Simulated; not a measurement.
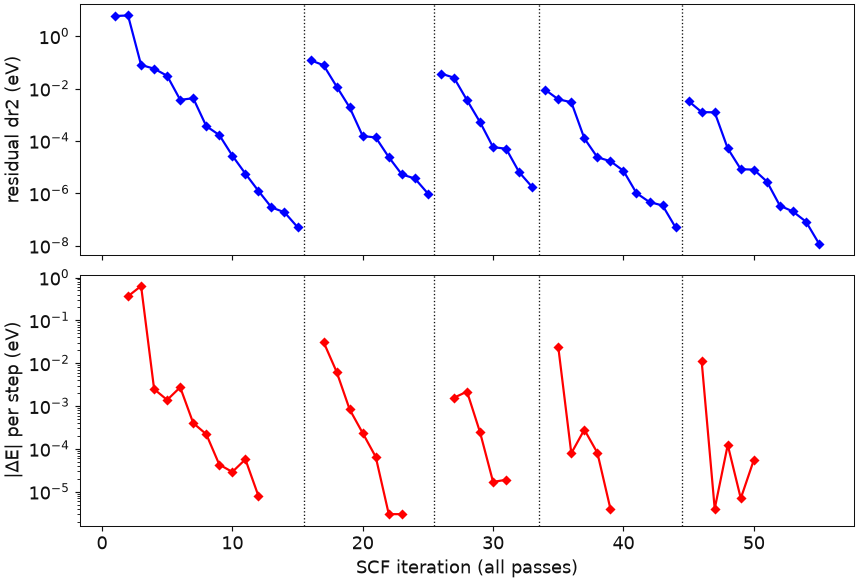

The plot shows the SCF iterations of a calculation: density residual dr2, step-to-step change of the Harris–Foulkes energy. Each stretch between dotted lines is the SCF of one geometry step of a relaxation. Energy differences below 3 × 10⁻⁶ eV aren't drawn. The starting density is a sum of atomic densities corrected by a trained network.

System: V2O5 (C2/m, 21 atoms in the cell; volume × 0.97, shape and atoms relaxed).
Method: DFT r2SCAN, scalar-relativistic, plane waves, PAW; cutoff 500 eV, 8×8×4 k-mesh, Gaussian smearing of 0.02 eV, no spin polarisation.

How did this run end?

Answer. It was still iterating, at step 55, when the time limit ended it. There are 5 passes, of 15, 10, 8, 11 and 11 iterations. In pass 5, the residual is still falling at the last step (down to 1.2 × 10⁻⁸).

Time and hardware: the r2SCAN fixed-volume relaxation behind this (21 atoms in its input) was stopped at its time limit after 5.5 min of wall time on 4 threads of virtual AMD Turin (Zen 5), with a peak memory of 2.8 GiB. The host was shared with other jobs. The program was a development build.
